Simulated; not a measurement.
# FeAg₂SnS₄: which moments are parallel?

FeAg₂SnS₄ (space group I4̄2m, No. 121). Collinear spins, PBEsol. Red arrows stand for moments up, blue ones for moments down; the arrows' direction in space is only a way to draw them. Other atoms are drawn small. Thin lines mark a cell that repeats in the calculation.

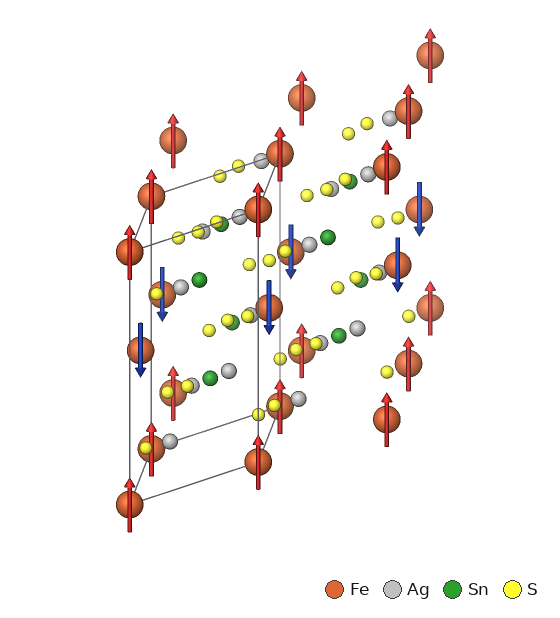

The Fe atoms carry 3.26 μB each, as the program attributes them to the atoms. Counted once each, as many moments point up as down, so the order is antiferromagnetic; the picture shows some atoms more than once. Seen from any one Fe atom, of the 4 Fe at 5.74 Å, 2 are parallel and 2 antiparallel; of the 8 Fe at 6.82 Å, 4 are parallel and 4 antiparallel. Whether this order is the lowest in energy takes runs of other orders to tell.

The run (SCF, PBEsol, spin-polarised, FeAg2SnS4, 16 atoms, k-mesh 8×4×8, cutoff 420 eV) took 2.4 min on 4 threads of Arm Neoverse V2, shared host.
